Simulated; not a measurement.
**Run report: C2H4O, optical-spectrum calculation**

The run: optical-spectrum calculation of C2H4O (28 atoms in the cell). Method and program: DFT PBE+D3(BJ), scalar-relativistic, plane waves, PAW, no spin polarisation.

The structure derives from an entry of the Crystallography Open Database.

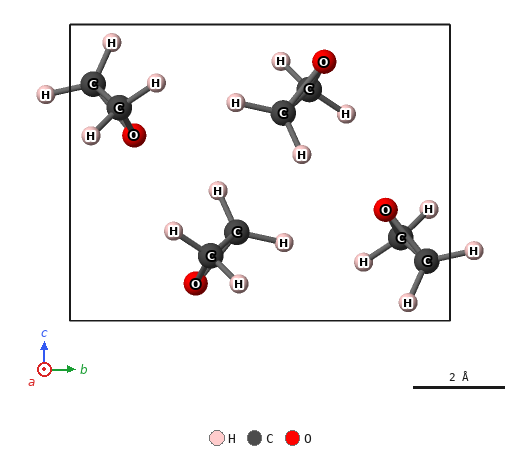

*The structure (ball-and-stick view of the cell of the calculation, along the a axis).*

Near neighbours in the crystal (not all of them lie inside the picture): H has 1 C at 1.09 Å; C has 1 C at 1.47 Å, 2 H at 1.09 Å and 1 O at 1.44 Å; O has 2 C at 1.44 Å.

### Input
```yaml
crystal:
  lattice:
    - [4.6810385233, 0.0, -0.0015089159]
    - [0.0, 8.35607069, 0.0]
    - [-3.5173354885, 0.0, 6.5137573046]
  atoms:
    - { symbol: H, position: [0.8388081543, 0.6101377854, 0.561113819] }
    - { symbol: H, position: [0.1611918457, 0.1101377854, 0.938886181] }
    - { symbol: H, position: [0.1611918457, 0.3898622146, 0.438886181] }
    - { symbol: H, position: [0.8388081543, 0.8898622146, 0.061113819] }
    - { symbol: H, position: [0.9300472981, 0.4366668931, 0.7363391667] }
    - { symbol: H, position: [0.0699527019, 0.9366668931, 0.7636608333] }
    - { symbol: H, position: [0.0699527019, 0.5633331069, 0.2636608333] }
    - { symbol: H, position: [0.9300472981, 0.0633331069, 0.2363391667] }
    - { symbol: H, position: [0.5777250365, 0.555238957, 0.8758005635] }
    - { symbol: H, position: [0.4222749635, 0.055238957, 0.6241994365] }
    - { symbol: H, position: [0.4222749635, 0.444761043, 0.1241994365] }
    - { symbol: H, position: [0.5777250365, 0.944761043, 0.3758005635] }
    - { symbol: H, position: [0.4789027825, 0.7273807992, 0.6975663026] }
    - { symbol: H, position: [0.5210972175, 0.2273807992, 0.8024336974] }
    - { symbol: H, position: [0.5210972175, 0.2726192008, 0.3024336974] }
    - { symbol: H, position: [0.4789027825, 0.7726192008, 0.1975663026] }
    - { symbol: C, position: [0.8511064154, 0.5610677739, 0.701313236] }
    - { symbol: C, position: [0.1488935846, 0.0610677739, 0.798686764] }
    - { symbol: C, position: [0.1488935846, 0.4389322261, 0.298686764] }
    - { symbol: C, position: [0.8511064154, 0.9389322261, 0.201313236] }
    - { symbol: C, position: [0.6449016176, 0.6297689686, 0.7807381385] }
    - { symbol: C, position: [0.3550983824, 0.1297689686, 0.7192618615] }
    - { symbol: C, position: [0.3550983824, 0.3702310314, 0.2192618615] }
    - { symbol: C, position: [0.6449016176, 0.8702310314, 0.2807381385] }
    - { symbol: O, position: [0.9859285203, 0.6691579257, 0.8744090561] }
    - { symbol: O, position: [0.0140714797, 0.1691579257, 0.6255909439] }
    - { symbol: O, position: [0.0140714797, 0.3308420743, 0.1255909439] }
    - { symbol: O, position: [0.9859285203, 0.8308420743, 0.3744090561] }
basis:
  ecutwfc: 420
kpoints:
  mp_grid: { grid: [6, 4, 4] }
hamiltonian:
  xc: pbe
  dispersion: d3bj
scf:
  occupations: { method: gaussian, width: 0.02 }
  n_extra_bands: 112
output:
  forces: false
  stress: false
  eigenvalues: true
  optics: { e_range: [0, 14], sigma: 0.1, nscf_kmesh: { grid: [9, 6, 6] } }
checkpoint:
  read: start.run
  write: ck
  compress: false
  write_wavefunctions: false
  write_every: 100000
```

Launched with:
```bash
dft run input.yaml --threads 8 --pin off --max-ram 22528MiB --backend cpu --events-out ev --progress --plain --runs-dir out
```

### Log
```
Warning: checkpoint.read: basis.xc_grid differs: saved 2, current 1 (points along each axis for each point of the dense box; where the key is left out runs that use forces, runs that use the stress, dielectric runs by a finite field, finite-displacement phonons, runs of phonons.displacement_patterns under a GGA or a meta-GGA, phonons by method: dfpt, dielectric runs by the response, runs on support functions, runs on PAW files under a meta-GGA or a hybrid on one, runs at kind: all_electron or under a hybrid on a GGA, runs under a text's formulas of a gradient, and runs on PAW files that evaluate rPW86 or Becke's exchange or LYP's correlation can take a finer level, which can go by the root key accuracy; a number is taken as typed: the saved number, typed, holds this deck to the state's level, where the deck is accepted there); the SCF iterates at this deck's level from the saved density; a trajectory continued from that state goes on on another energy surface; basis.xc_grid: 2, typed and accepted, keeps it on the saved one
scf.n_extra_bands = 112 over 36 filled bands (N_el = 72.0): the run solves 148 bands
Engine: dft, aarch64-unknown-linux-gnu
Pseudopotentials: kind: paw
Pseudopotential: H, paw, valence charge 1, recommended cutoff 420 eV (normal), H.paw
Pseudopotential: C, paw, valence charge 4, recommended cutoff 420 eV (normal), C.paw
Pseudopotential: O, paw, valence charge 6, recommended cutoff 420 eV (normal), O.paw
Functional definition: PBE
  parameter kappa = 0.804
  parameter beta = 0.06672455060314922
  exchange = pbe_x(kappa = kappa, mu = beta*pi^2/3)
  correlation = pbe_c(beta = beta)
Crystal: 28 atoms, lattice volume = 254.742 Å³
Basis set: ecut = 420 eV, 4951 PW (Γ)
Bands: 148, of which v1, the nominal top of the filled ones, is band 36 counted from 1 (35 counted from 0)
Symmetry: 4 space group operations
Space group: P21/c (ITA 14), of the structure as read, at distance tolerance 6.3e-5 Å
k-points: 42 of 96
Non-local potential: H, projectors of the file, l = 0: 2, l = 1: 1
Non-local potential: C, projectors of the file, l = 0: 2, l = 1: 2, l = 2: 1
Non-local potential: O, projectors of the file, l = 0: 2, l = 1: 2, l = 2: 1
PAW form: soft (Blöchl's): semilocal exchange-correlation on the pseudo side does not see the compensation charge
PAW one-centre angular grid: H, 110 points (default); XC on 64 Gauss nodes
PAW one-centre angular grid: C, 110 points (default); XC on 64 Gauss nodes
PAW one-centre angular grid: O, 110 points (default); XC on 64 Gauss nodes
Initial density: read from a saved state, or passed on in memory by an earlier SCF of this step, an earlier step, the calling program or the single point that the run made first
Initial wavefunctions: pseudopotential atomic-orbital guess
Functional: x = pbe(κ = 0.804, μ = 0.2195149727645171), c = pbe(β = 0.06672455060314922)
iter 1 solved again at ethr=7.48e-8 eV; its pass at ethr=3.10e-3 eV (dr2=5.38e-5 eV) is discarded
SCF iter   1: F=—  HF=-4527.802253 eV  |F-HF|=—  |Δ(HF+E_count)|=         —  Δρ=2.59e-6  dr2=1.53e-8  ethr=7.48e-8  ⟨swp⟩=6.7  Hψ=48703  notcnv=0  defer=1
preconditioner: auto → Resta (q_TF=auto, 2.210 Å⁻¹)  ε∞=1.6  [insulator: Δε(μ)=5.457 eV  Ē_g=24.522 eV  σ=0.020 eV  W_gap=1.00  n_scr=48 (ndim 8)  ℏωp=18.6 eV  f_vac=0.101  D(μ)=0.00/eV (n_scr^D=0)  ε∞_Penn≈1.6]
SCF iter   2: F=—  HF=-4527.802137 eV  |F-HF|=—  |Δ(HF+E_count)|=   1.16e-4  Δρ=8.64e-7  dr2=1.27e-9  ethr=2.12e-11  ⟨swp⟩=2.4  Hψ=7946  notcnv=0  defer=1
SCF iter   3: F=—  HF=-4527.802137 eV  |F-HF|=—  |Δ(HF+E_count)|=   2.77e-9  Δρ=4.24e-7  dr2=3.35e-10  ethr=1.77e-12  ⟨swp⟩=2.6  Hψ=6935  notcnv=0  defer=1
SCF iter   4: F=—  HF=-4527.802137 eV  |F-HF|=—  |Δ(HF+E_count)|=   1.02e-9  Δρ=2.40e-7  dr2=1.21e-10  ethr=1.00e-12  ⟨swp⟩=2.3  Hψ=6763  notcnv=0  defer=1
SCF iter   5: F=-4527.802137 eV  HF=-4527.802137 eV  |F-HF|=7.28e-12  |Δ(HF+E_count)|=  9.55e-11  Δρ=3.77e-8  dr2=3.87e-12  ethr=1.00e-12  ⟨swp⟩=3.7  Hψ=16898  notcnv=0
SCF 1 converged in 5 iterations: F = -4527.802137 eV  dr2 = 3.87e-12
  greatest PAW one-centre occupation: 0.871 electrons in one spin orbital (limit 2), on the O atom at site 27 (counted from 0), in its partial waves of l = 0
```

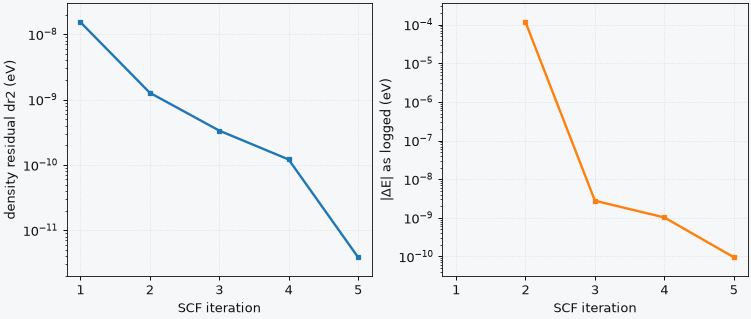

*Convergence of the self-consistent field: density residual dr2 and size of the energy change against the SCF iteration.*

The residual falls at every step.

```
NSCF: frozen V_eff on 112 k-points
Optics k sum: 0 of 112 k-points
Optics k sum: 6 of 112 k-points
Optics k sum: 12 of 112 k-points
Optics k sum: 17 of 112 k-points
Optics k sum: 23 of 112 k-points
Optics k sum: 28 of 112 k-points
Optics k sum: 34 of 112 k-points
Optics k sum: 40 of 112 k-points
Optics k sum: 45 of 112 k-points
Optics k sum: 51 of 112 k-points
Optics k sum: 56 of 112 k-points
Optics k sum: 62 of 112 k-points
Optics k sum: 68 of 112 k-points
Optics k sum: 73 of 112 k-points
Optics k sum: 79 of 112 k-points
Optics k sum: 84 of 112 k-points
Optics k sum: 90 of 112 k-points
Optics k sum: 96 of 112 k-points
Optics k sum: 101 of 112 k-points
Optics k sum: 107 of 112 k-points
Optics k sum: 112 of 112 k-points
NSCF: frozen V_eff on 1 k-points
NSCF: frozen V_eff on 1 k-points
NSCF: frozen V_eff on 1 k-points
NSCF: frozen V_eff on 1 k-points
NSCF: frozen V_eff on 1 k-points
NSCF: frozen V_eff on 1 k-points
SCF converged after 5 iterations
Free energy (F): -4527.802137 eV
Harris-Foulkes:  -4527.802137 eV  (|F-HF|=7.28e-12)
Internal energy: -4527.802137 eV  (E = F + TS)
E sigma→0 (E₀):  -4527.802137 eV
Fermi energy:    2.142201 eV
--- Per-component energies (eV) ---
  E_band       = -536.789233
  E_kinetic    = 1646.266814
  E_local      = -4445.077846  (includes V_loc(G=0)·N_el)
  E_nonlocal   = 435.806641
  E_hartree    = 1533.262308
  E_xc         = -820.550234
  E_vxc        = -1033.623907  (∫ρ·V_xc dr)
  E_paw        = -1434.457848  (= ΣΔE_a)
  E_vpaw       = -206.673277  (= ΣTr[D̂ρ^β])
  E_aug_tail   = -0.012235  (compensation charges beyond the density's cutoff)
  E_ewald      = -1441.649751
  E_disp       = -1.389986  (pairwise vdW)
  E_smearing   = -0.000000  (= −TS)
  E_closure    = 0.000000  (closes the sum)
  Σ components = -4527.802137   (vs F -4527.802137, Δ=0.00e0)
--- Band table (eV; the first three rows and the last of 42) ---
  k-point 0: bands = ["-21.4573", "-21.4089", "-21.3805", "-21.3626", "-11.4505", "-11.2292", "-11.2235", "-11.1207", "-9.9572", "-9.8836", "-9.8316", "-9.7256", "-7.5218", "-7.1943", "-7.1590", "-7.0539", "-6.6517", "-6.3182", "-6.3172", "-6.2985", "-4.3927", "-4.3749", "-4.3303", "-4.2237", "-3.7017", "-3.5399", "-3.5339", "-3.4268", "-2.4194", "-2.2532", "-2.1051", "-2.1041", "-1.1381", "-0.8871", "-0.8198", "-0.6357", "5.2682", "5.4477", "5.6350", "5.8331", "6.4235", "6.5104", "6.5870", "7.1460", "7.1785", "7.2285", "8.0955", "8.6341", "8.9026", "9.0857", "9.5344", "9.8057", "9.8285", "10.0712", "10.1610", "10.2337", "10.3085", "10.7746", "11.4120", "11.6927", "11.8806", "11.9757", "12.1353", "12.2927", "12.8449", "12.9586", "13.1513", "13.1723", "13.3329", "13.7224", "13.8630", "14.0008", "14.1377", "14.1388", "14.1774", "14.4046", "14.7248", "14.8652", "15.2493", "15.5778", "15.5840", "16.2514", "16.5878", "16.9249", "17.3650", "17.3774", "17.6722", "18.0201", "18.1640", "18.4043", "18.5377", "18.9082", "19.0024", "19.3979", "19.6000", "20.0611", "20.2656", "20.3753", "20.6121", "20.7283", "20.9324", "21.2753", "21.6024", "21.6183", "21.6388", "21.8692", "22.3825", "22.4586", "23.2407", "23.7665", "23.7667", "24.2250", "24.2494", "24.3885", "25.2759", "25.3003", "25.3849", "25.4739", "25.8102", "26.0104", "26.5317", "26.6699", "26.9167", "26.9585", "26.9610", "27.0539", "27.4021", "27.5011", "27.6622", "27.8143", "28.0679", "28.2812", "28.5510", "28.6022", "28.8337", "28.9156", "28.9703", "29.1386", "29.7533", "29.7749", "29.8563", "29.9081", "30.2366", "30.2842", "30.3005", "30.4674", "30.6479", "30.7423"]
  k-point 1: bands = ["-21.4490", "-21.4141", "-21.3792", "-21.3672", "-11.4644", "-11.3252", "-11.1681", "-11.0705", "-9.9568", "-9.8620", "-9.8411", "-9.7335", "-7.5305", "-7.3994", "-7.0414", "-6.7887", "-6.6405", "-6.4204", "-6.3560", "-6.3320", "-4.3937", "-4.3677", "-4.3138", "-4.2561", "-3.6870", "-3.5616", "-3.4925", "-3.4340", "-2.3953", "-2.2642", "-2.1305", "-2.1180", "-1.1126", "-0.9353", "-0.7884", "-0.6544", "5.1381", "5.3428", "5.5805", "6.1523", "6.3253", "6.3365", "6.4824", "6.8519", "7.6323", "7.6955", "8.1175", "8.5396", "8.9562", "9.1079", "9.4924", "9.6471", "10.0547", "10.0667", "10.2487", "10.3443", "10.4982", "10.6886", "10.9053", "11.3647", "11.8942", "12.0374", "12.2889", "12.5050", "12.5366", "12.8674", "13.0212", "13.0649", "13.3428", "13.4047", "13.8616", "13.9973", "14.0093", "14.0847", "14.3586", "14.3673", "14.9813", "15.1241", "15.1861", "15.6831", "15.9822", "16.1961", "16.5536", "16.9081", "17.1771", "17.2255", "17.6647", "18.1398", "18.1653", "18.3673", "18.3757", "18.7727", "19.1210", "19.6790", "19.7747", "20.2843", "20.6120", "20.7499", "20.8354", "20.8903", "20.9729", "21.1741", "21.5139", "21.9386", "22.2362", "22.2789", "22.5873", "22.5906", "22.6512", "23.2863", "23.5899", "23.6189", "24.4329", "24.5480", "24.8144", "24.8165", "25.2332", "25.3719", "25.5575", "25.7705", "25.9632", "26.2335", "26.4093", "26.5076", "27.0365", "27.2477", "27.4538", "27.5414", "27.6912", "27.8229", "28.2510", "28.3018", "28.3961", "28.5051", "28.5723", "28.7279", "28.9395", "29.0646", "29.1997", "29.2986", "29.5613", "29.7445", "29.9821", "30.2378", "30.2790", "30.3311", "30.4340", "30.8769"]
  k-point 2: bands = ["-21.4300", "-21.4300", "-21.3747", "-21.3747", "-11.4331", "-11.4331", "-11.0831", "-11.0831", "-9.9214", "-9.9214", "-9.7732", "-9.7732", "-7.5160", "-7.5160", "-6.7953", "-6.7953", "-6.4994", "-6.4994", "-6.4408", "-6.4408", "-4.3799", "-4.3799", "-4.2895", "-4.2895", "-3.6187", "-3.6187", "-3.4574", "-3.4574", "-2.3191", "-2.3191", "-2.1461", "-2.1461", "-1.0339", "-1.0339", "-0.7171", "-0.7171", "5.1217", "5.1217", "5.9066", "5.9066", "6.3205", "6.3205", "6.5388", "6.5388", "8.1091", "8.1091", "8.3527", "8.3527", "8.9848", "8.9848", "9.4038", "9.4038", "9.9092", "9.9092", "10.4969", "10.4969", "10.7757", "10.7757", "11.1441", "11.1441", "11.7549", "11.7549", "12.1657", "12.1657", "12.7266", "12.7266", "13.0760", "13.0760", "13.3263", "13.3263", "13.7075", "13.7075", "14.0356", "14.0356", "14.1370", "14.1370", "15.3958", "15.3958", "15.7488", "15.7488", "16.0044", "16.0044", "16.9481", "16.9481", "17.1157", "17.1157", "17.6862", "17.6862", "18.3683", "18.3683", "18.7896", "18.7896", "19.1368", "19.1368", "20.0832", "20.0832", "20.9077", "20.9077", "21.2424", "21.2424", "21.3148", "21.3148", "21.6484", "21.6484", "22.3578", "22.3578", "23.0501", "23.0501", "23.1707", "23.1707", "23.4641", "23.4641", "23.9240", "23.9240", "24.3365", "24.3365", "24.8836", "24.8836", "25.1241", "25.1241", "26.1503", "26.1503", "26.6163", "26.6163", "26.9134", "26.9134", "27.5046", "27.5046", "27.6679", "27.6679", "27.8438", "27.8438", "27.9764", "27.9764", "28.6514", "28.6514", "29.1067", "29.1067", "29.3807", "29.3807", "29.5487", "29.5487", "30.1419", "30.1419", "30.6742", "30.6742", "31.0038", "31.0038"]
  k-point 41: bands = ["-21.4210", "-21.4210", "-21.3621", "-21.3621", "-11.2796", "-11.2796", "-11.2334", "-11.2334", "-10.2981", "-10.2981", "-10.0198", "-10.0198", "-7.1361", "-7.1361", "-6.7763", "-6.7763", "-6.3114", "-6.3114", "-6.1022", "-6.1022", "-4.2571", "-4.2571", "-4.1015", "-4.1015", "-3.8460", "-3.8460", "-3.5662", "-3.5662", "-2.3815", "-2.3815", "-2.2648", "-2.2648", "-1.0270", "-1.0270", "-0.7618", "-0.7618", "5.6773", "5.6773", "5.7608", "5.7608", "6.8742", "6.8742", "7.1103", "7.1103", "7.7510", "7.7510", "7.8562", "7.8562", "8.6796", "8.6796", "9.0559", "9.0559", "9.4876", "9.4876", "9.8304", "9.8304", "10.0870", "10.0870", "10.7913", "10.7913", "10.8840", "10.8840", "12.2965", "12.2965", "12.6186", "12.6186", "13.2129", "13.2129", "13.6385", "13.6385", "14.0323", "14.0323", "15.1654", "15.1654", "15.4630", "15.4630", "15.5746", "15.5746", "16.1041", "16.1041", "16.8427", "16.8427", "17.1873", "17.1873", "17.2778", "17.2778", "18.1698", "18.1698", "18.3985", "18.3985", "18.9173", "18.9173", "19.2430", "19.2430", "19.9089", "19.9089", "20.2880", "20.2880", "20.6827", "20.6827", "21.7381", "21.7381", "21.7967", "21.7967", "22.3780", "22.3780", "22.8374", "22.8374", "22.8986", "22.8986", "23.1736", "23.1736", "23.7573", "23.7573", "24.3278", "24.3278", "25.1815", "25.1815", "25.3182", "25.3182", "25.5892", "25.5892", "25.8645", "25.8645", "26.3895", "26.3895", "26.4375", "26.4375", "26.8242", "26.8242", "27.0248", "27.0248", "27.7813", "27.7813", "27.9411", "27.9411", "28.7805", "28.7805", "29.0368", "29.0368", "29.6916", "29.6916", "29.9930", "29.9930", "30.3148", "30.3148", "30.5996", "30.5996"]
```

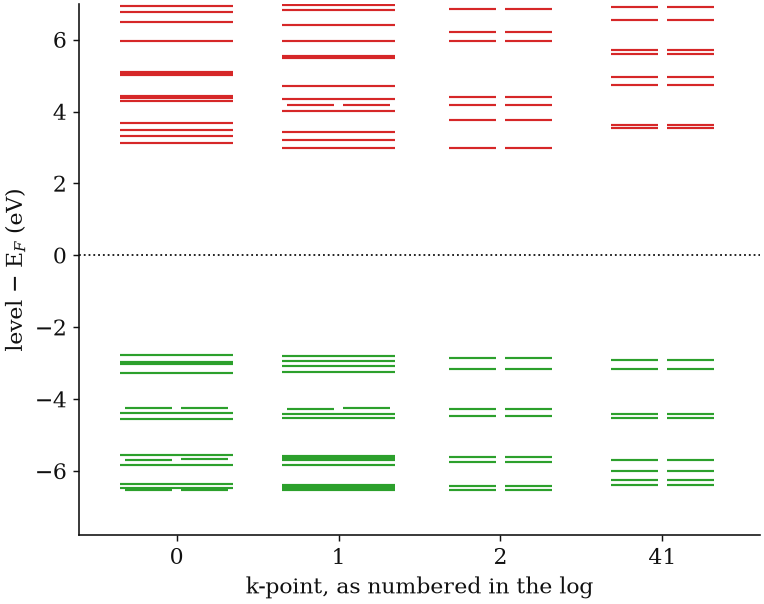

*Kohn–Sham levels near the Fermi level (dotted) at the few k-points that the log prints; levels within 0.02 eV of each other stand side by side.*

Among these points the highest filled and lowest empty levels are 5.76 eV apart; the gap on the full mesh, 5.46 eV, has an edge at a point that isn't printed.

### Summary

```json
{"quantity": "outcome", "value": "converged"}
{"quantity": "space group (tolerance 0.01 Å)", "value": "P2₁/c (14)"}
{"quantity": "electrons treated", "value": "72"}
{"quantity": "free energy", "value": "−4527.8021 eV"}
{"quantity": "Fermi energy", "value": "2.142 eV"}
{"quantity": "gap on the k-point mesh", "value": "5.46 eV"}
{"quantity": "hardware", "value": "8 threads of Arm Neoverse V1, 24 GiB of memory available, shared host"}
{"quantity": "wall time", "value": "3.6 min (CPU time 27 min)"}
{"quantity": "peak memory", "value": "8.1 GiB"}
```
